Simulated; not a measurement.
# TaS2: molecular dynamics

TaS2, multiplicity 2, computed with UKS revPBE-d3bjatm/def2-SVP.

The geometry comes from this level: r2SCAN-D4/def2-TZVP. Figures and captions count atoms from 1; the log counts them from 0 in places.

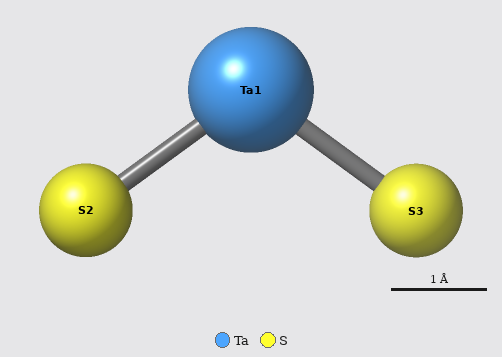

The structure as given in the input (ball-and-stick view, seen on its broad side; atoms are numbered from 1 in the order of the input). Sticks mark near contacts. Bond lengths as drawn: S–Ta 2.16 Å.

The input:
```yaml
crystal:
  periodic: [false, false, false]
  atoms:
    - {symbol: Ta, position_ang: [-0.421460, 0.733145, -0.039981]}
    - {symbol: S, position_ang: [-1.295928, -1.237015, -0.058990]}
    - {symbol: S, position_ang: [1.717398, 0.503870, 0.098971]}
basis:
  gaussian: {orbitals: def2-SVP}
magnetization: {spin_polarized: true, initial_magnetization: 1}
hamiltonian: {xc: {name: revPBE}, dispersion: d3bjatm}
md: {timestep: 0.5 fs, n_steps: 15, ensemble: nvt_nose_hoover, temperature: 1000, initial_velocities: maxwell_boltzmann, seed: 861}
scf: {omitted_lower_state_checks: [starts]}
```

Launch command:
```bash
dft run in.yaml --threads 4 --pin off --events-out ev --progress --plain --max-ram 3916MiB
```

The program's output:
```
Functional definition: revPBE
  name "revPBE"
  cite "Zhang & Yang, Phys. Rev. Lett. 80, 890 (1998) doi:10.1103/PhysRevLett.80.890"
  cite "Perdew, Burke & Ernzerhof, Phys. Rev. Lett. 77, 3865 (1996) doi:10.1103/PhysRevLett.77.3865"
  parameter kappa = 1.245
  parameter beta = 0.06672455060314922
  exchange = pbe_x(kappa = kappa, mu = beta*pi^2/3)
  correlation = pbe_c(beta = beta)
these checks for a lower state are left out or cut short: starts
714 factors; their error is unknown
mean field evaluation 1: about -23211.8579 eV, gradient 2.1e1 eV
mean field evaluation 2: about -23161.1985 eV, gradient 1.0e2 eV
mean field evaluation 4: about -23213.7838 eV, gradient 1.2e1 eV
mean field evaluation 8: about -23214.4494 eV, gradient 1.4e-1 eV
mean field evaluation 16: about -23214.4496 eV, gradient 1.5e-4 eV
mean field -23214.44962451 eV, -853.1152883816 hartree, gradient 4.6e-6 eV, S^2 0.768378; 0 other end points of the search recorded, 0 dependent functions left out
the calculation of the forces begins
reference -23214.44967430 eV, -853.1152902113 hartree; 23, 22 occupied and 45, 46 virtual orbitals, 714 factors
md step     0: t =     0.00 fs  T =  1000.0 K  F+E_penalty+E_count = -23214.66079221 eV  E_kin = 0.129260 eV  conserved = -23214.53153222 eV  (32 SCF iters)
these checks for a lower state are left out or cut short: starts, cluster_reference, orbital_swaps, neighbouring_geometries, increment
714 factors; their error is unknown
mean field -23214.45305398 eV, -853.1154144125 hartree, gradient 1.4e-5 eV, S^2 0.768630; 0 other end points of the search recorded, 0 dependent functions left out
[... from here on the field's lines of each further geometry are left out, up to the last ...]
md step     1: t =     0.50 fs  T =  1025.9 K  F+E_penalty+E_count = -23214.66414230 eV  E_kin = 0.132609 eV  conserved = -23214.53153374 eV  (38 SCF iters)
md step     2: t =     1.00 fs  T =  1048.1 K  F+E_penalty+E_count = -23214.66701155 eV  E_kin = 0.135476 eV  conserved = -23214.53153494 eV  (38 SCF iters)
md step     3: t =     1.50 fs  T =  1066.4 K  F+E_penalty+E_count = -23214.66937893 eV  E_kin = 0.137842 eV  conserved = -23214.53153580 eV  (38 SCF iters)
md step     4: t =     2.00 fs  T =  1080.7 K  F+E_penalty+E_count = -23214.67122873 eV  E_kin = 0.139691 eV  conserved = -23214.53153633 eV  (37 SCF iters)
md step     5: t =     2.50 fs  T =  1090.9 K  F+E_penalty+E_count = -23214.67255058 eV  E_kin = 0.141011 eV  conserved = -23214.53153656 eV  (37 SCF iters)
md step     6: t =     3.00 fs  T =  1097.0 K  F+E_penalty+E_count = -23214.67333926 eV  E_kin = 0.141797 eV  conserved = -23214.53153643 eV  (37 SCF iters)
md step     7: t =     3.50 fs  T =  1099.0 K  F+E_penalty+E_count = -23214.67359478 eV  E_kin = 0.142050 eV  conserved = -23214.53153600 eV  (37 SCF iters)
md step     8: t =     4.00 fs  T =  1096.8 K  F+E_penalty+E_count = -23214.67332204 eV  E_kin = 0.141775 eV  conserved = -23214.53153527 eV  (37 SCF iters)
md step     9: t =     4.50 fs  T =  1090.7 K  F+E_penalty+E_count = -23214.67253072 eV  E_kin = 0.140980 eV  conserved = -23214.53153427 eV  (38 SCF iters)
md step    10: t =     5.00 fs  T =  1080.6 K  F+E_penalty+E_count = -23214.67123495 eV  E_kin = 0.139681 eV  conserved = -23214.53153300 eV  (38 SCF iters)
md step    11: t =     5.50 fs  T =  1066.8 K  F+E_penalty+E_count = -23214.66945308 eV  E_kin = 0.137895 eV  conserved = -23214.53153150 eV  (38 SCF iters)
md step    12: t =     6.00 fs  T =  1049.4 K  F+E_penalty+E_count = -23214.66720741 eV  E_kin = 0.135645 eV  conserved = -23214.53152985 eV  (39 SCF iters)
md step    13: t =     6.50 fs  T =  1028.6 K  F+E_penalty+E_count = -23214.66452357 eV  E_kin = 0.132957 eV  conserved = -23214.53152793 eV  (39 SCF iters)
md step    14: t =     7.00 fs  T =  1004.6 K  F+E_penalty+E_count = -23214.66143061 eV  E_kin = 0.129860 eV  conserved = -23214.53152584 eV  (38 SCF iters)
the calculation of the forces begins
reference -23214.44808512 eV, -853.1152318100 hartree; 23, 22 occupied and 45, 46 virtual orbitals, 714 factors
these checks for a lower state are left out or cut short: starts
714 factors; their error is unknown
mean field -23214.44803564 eV, -853.1152299919 hartree, gradient 1.3e-5 eV, S^2 0.772869; 0 other end points of the search recorded, 0 dependent functions left out
the calculation of the forces begins
reference -23214.44808512 eV, -853.1152318100 hartree; 23, 22 occupied and 45, 46 virtual orbitals, 714 factors
md step    15: t =     7.50 fs  T =   977.8 K  F+E_penalty+E_count = -23214.65796033 eV  E_kin = 0.126386 eV  conserved = -23214.53152361 eV  (18 SCF iters)
```

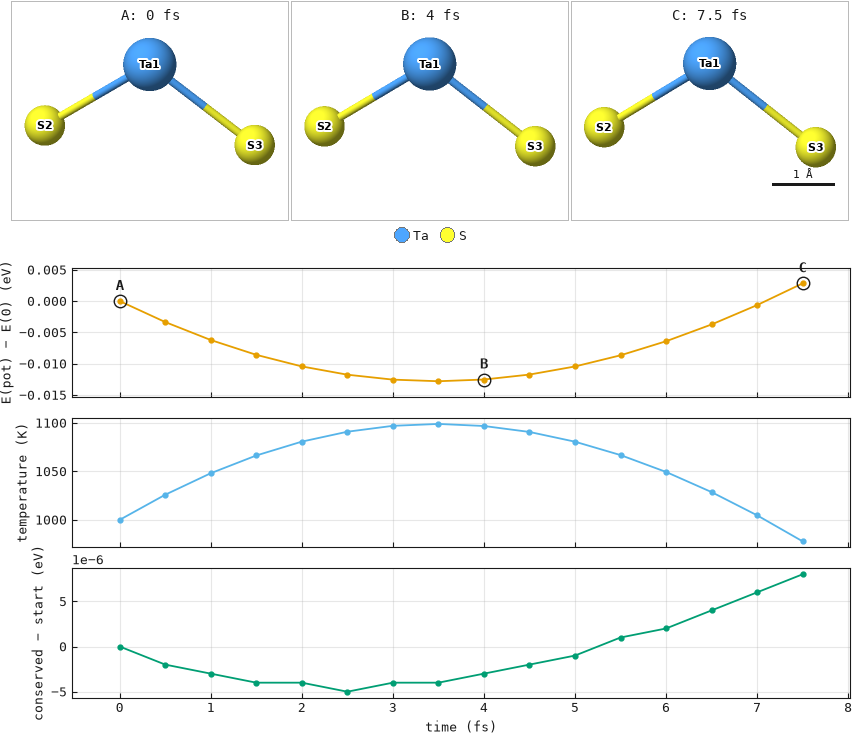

Frames of the molecular dynamics (ball-and-stick, seen at a tilt) above the curves, on which the letters mark them. The trajectory kept here has 16 frames over 7.5 fs. The temperature starts at 1000 K, ranges from 978 to 1099 K and averages 1049 K over the second half. The potential energy ends 0.003 eV above its first value. The conserved quantity stays within 1.3e-05 eV. After an unweighted best fit of the last frame on the first, the root-mean-square displacement is 0.03 Å.

```
Total energy: -23214.65800980 eV, -853.1229463998 hartree
Atom 0 at    -0.429667     0.744484    -0.040706 Å, force     0.587998    -0.584266     0.047746 eV/Å
Atom 1 at    -1.286340    -1.273382    -0.057720 Å, force     0.170952     0.466142     0.002233 eV/Å
Atom 2 at     1.754128     0.476240     0.101791 Å, force    -0.758950     0.118123    -0.049979 eV/Å
Dipole moment:    -0.497751     0.845060    -0.046837 e Å
Checks for a lower state left out: starts
```

Trajectory as extended XYZ (Å, eV, eV/Å), 16 frames, from step=0 to step=15:
```
3
Properties=species:S:1:pos:R:3:forces:R:3 step=0 time_fs=0.0 energy=-23214.66079 temperature=1000.0
Ta   -0.4215    0.7331   -0.0400   -0.4173   0.7259  -0.0396
S    -1.2959   -1.2370   -0.0590   -0.1294  -0.5583   0.0021
S     1.7174    0.5039    0.0990    0.5467  -0.1676   0.0375
3
Properties=species:S:1:pos:R:3:forces:R:3 step=1 time_fs=0.5 energy=-23214.66414 temperature=1025.9
Ta   -0.4220    0.7339   -0.0400   -0.3439   0.6370  -0.0333
S    -1.2953   -1.2393   -0.0589   -0.1081  -0.4885   0.0021
S     1.7198    0.5021    0.0992    0.4520  -0.1485   0.0312
3
Properties=species:S:1:pos:R:3:forces:R:3 step=2 time_fs=1.0 energy=-23214.66701 temperature=1048.1
Ta   -0.4226    0.7346   -0.0401   -0.2707   0.5472  -0.0271
S    -1.2946   -1.2417   -0.0588   -0.0866  -0.4180   0.0022
S     1.7223    0.5002    0.0993    0.3574  -0.1292   0.0249
3
Properties=species:S:1:pos:R:3:forces:R:3 step=3 time_fs=1.5 energy=-23214.66938 temperature=1066.4
Ta   -0.4231    0.7354   -0.0401   -0.1980   0.4570  -0.0208
S    -1.2940   -1.2441   -0.0587   -0.0651  -0.3472   0.0023
S     1.7248    0.4984    0.0995    0.2631  -0.1098   0.0186
3
Properties=species:S:1:pos:R:3:forces:R:3 step=4 time_fs=2.0 energy=-23214.67123 temperature=1080.7
Ta   -0.4237    0.7361   -0.0402   -0.1258   0.3666  -0.0146
S    -1.2934   -1.2465   -0.0587   -0.0437  -0.2762   0.0023
S     1.7273    0.4966    0.0997    0.1695  -0.0903   0.0123
3
Properties=species:S:1:pos:R:3:forces:R:3 step=5 time_fs=2.5 energy=-23214.67255 temperature=1090.9
Ta   -0.4242    0.7369   -0.0402   -0.0544   0.2761  -0.0085
S    -1.2928   -1.2490   -0.0586   -0.0224  -0.2053   0.0024
S     1.7298    0.4947    0.0999    0.0768  -0.0708   0.0061
3
Properties=species:S:1:pos:R:3:forces:R:3 step=6 time_fs=3.0 energy=-23214.67334 temperature=1097.0
Ta   -0.4248    0.7376   -0.0403    0.0161   0.1858  -0.0024
S    -1.2921   -1.2514   -0.0585   -0.0012  -0.1345   0.0024
S     1.7323    0.4929    0.1001   -0.0148  -0.0513   0.0000
3
Properties=species:S:1:pos:R:3:forces:R:3 step=7 time_fs=3.5 energy=-23214.67360 temperature=1099.0
Ta   -0.4253    0.7384   -0.0403    0.0855   0.0959   0.0036
S    -1.2915   -1.2539   -0.0584    0.0196  -0.0641   0.0024
S     1.7348    0.4910    0.1003   -0.1051  -0.0318  -0.0060
3
Properties=species:S:1:pos:R:3:forces:R:3 step=8 time_fs=4.0 energy=-23214.67332 temperature=1096.8
Ta   -0.4259    0.7392   -0.0404    0.1537   0.0067   0.0096
S    -1.2909   -1.2564   -0.0583    0.0402   0.0057   0.0024
S     1.7373    0.4892    0.1005   -0.1939  -0.0124  -0.0120
3
Properties=species:S:1:pos:R:3:forces:R:3 step=9 time_fs=4.5 energy=-23214.67253 temperature=1090.7
Ta   -0.4264    0.7399   -0.0404    0.2205  -0.0816   0.0154
S    -1.2903   -1.2588   -0.0582    0.0604   0.0748   0.0024
S     1.7398    0.4873    0.1007   -0.2809   0.0069  -0.0178
3
Properties=species:S:1:pos:R:3:forces:R:3 step=10 time_fs=5.0 energy=-23214.67124 temperature=1080.6
Ta   -0.4270    0.7407   -0.0405    0.2859  -0.1690   0.0211
S    -1.2896   -1.2613   -0.0581    0.0802   0.1430   0.0024
S     1.7423    0.4855    0.1009   -0.3661   0.0260  -0.0235
3
Properties=species:S:1:pos:R:3:forces:R:3 step=11 time_fs=5.5 energy=-23214.66945 temperature=1066.8
Ta   -0.4275    0.7415   -0.0405    0.3498  -0.2551   0.0267
S    -1.2890   -1.2638   -0.0581    0.0994   0.2102   0.0024
S     1.7447    0.4836    0.1011   -0.4492   0.0449  -0.0291
3
Properties=species:S:1:pos:R:3:forces:R:3 step=12 time_fs=6.0 energy=-23214.66721 temperature=1049.4
Ta   -0.4281    0.7422   -0.0406    0.4120  -0.3398   0.0322
S    -1.2883   -1.2662   -0.0580    0.1182   0.2762   0.0024
S     1.7472    0.4818    0.1013   -0.5302   0.0636  -0.0346
3
Properties=species:S:1:pos:R:3:forces:R:3 step=13 time_fs=6.5 energy=-23214.66452 temperature=1028.6
Ta   -0.4286    0.7430   -0.0406    0.4725  -0.4230   0.0375
S    -1.2877   -1.2686   -0.0579    0.1364   0.3410   0.0023
S     1.7495    0.4799    0.1014   -0.6089   0.0821  -0.0399
3
Properties=species:S:1:pos:R:3:forces:R:3 step=14 time_fs=7.0 energy=-23214.66143 temperature=1004.6
Ta   -0.4291    0.7437   -0.0407    0.5312  -0.5046   0.0427
S    -1.2870   -1.2710   -0.0578    0.1540   0.4043   0.0023
S     1.7519    0.4781    0.1016   -0.6852   0.1002  -0.0450
3
Properties=species:S:1:pos:R:3:forces:R:3 step=15 time_fs=7.5 energy=-23214.65796 temperature=977.8
Ta   -0.4297    0.7445   -0.0407    0.5880  -0.5843   0.0477
S    -1.2863   -1.2734   -0.0577    0.1710   0.4661   0.0022
S     1.7541    0.4762    0.1018   -0.7590   0.1181  -0.0500
```

Results in brief:

| quantity | value |
| --- | --- |
| outcome | finished |
| mean temperature over the second half | 1049 K |
| trajectory | 15 steps, 7.5 fs |
| ensemble | nvt_nose_hoover |
| temperature in the input | 1000 K |
| time step | 0.5 fs |
| potential energy (last step) | −23214.6580 eV |
| mean-field energy (last step) | −23214.4481 eV |
| dispersion energy (last step) | −0.2099 eV |
| ⟨S²⟩ (last step) | 0.773 |
| SCF solution under orbital rotations (last step) | stable |
| largest force (length of the vector) (last step) | 0.830 eV/Å |
| dipole moment (last step) | 4.72 D |
| hardware | 4 threads of Arm Neoverse V2, 23 GiB of memory available, shared host |
| wall time | 16 s (CPU time 57 s) |
| peak memory | 0.26 GiB |

Notes:

So short a trajectory is not equilibrated.
